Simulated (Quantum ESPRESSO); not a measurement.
# Neighbours in AlN, shell by shell

AlN (space group F4̄3m, No. 216); a = 4.404 Å. This is the relaxed structure, by PBE in Quantum ESPRESSO.

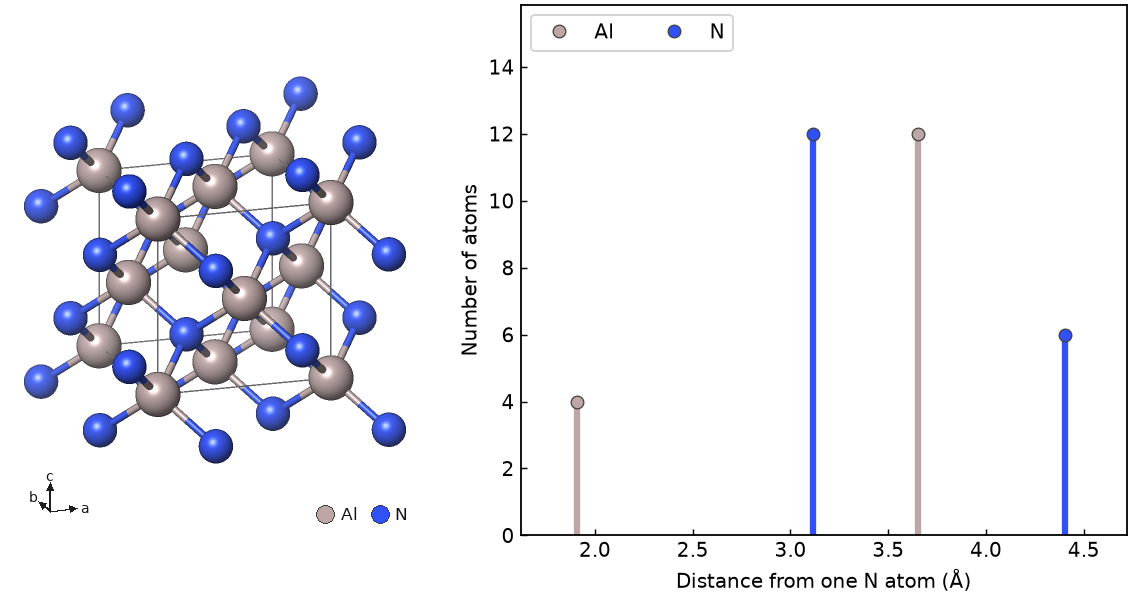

Counting outward from one N, the atoms come in shells: 4 Al at 1.91 Å, 12 N at 3.11 Å, 12 Al at 3.65 Å and 6 N at 4.40 Å. A pair distribution function has its peaks at these distances, each broadened by the atoms' motion. The nearest other N atoms lie 3.11 Å away, 1.63 times as far as the first shell.

| distance (Å) | element | atoms |
| --- | --- | --- |
| 1.907 | Al | 4 |
| 3.114 | N | 12 |
| 3.652 | Al | 12 |
| 4.404 | N | 6 |

This is not the usual form of AlN, which has the space group P6₃mc.

Cost of the run (Quantum ESPRESSO's pw.x, cell relaxation, PBE, AlN, 2 atoms, k-mesh 6×6×6, cutoff 884.4 eV): 10 s of wall time on 8 MPI ranks of Intel Xeon at 2.70GHz, shared host.

[This study's Quantum ESPRESSO runs used version 7.5.]
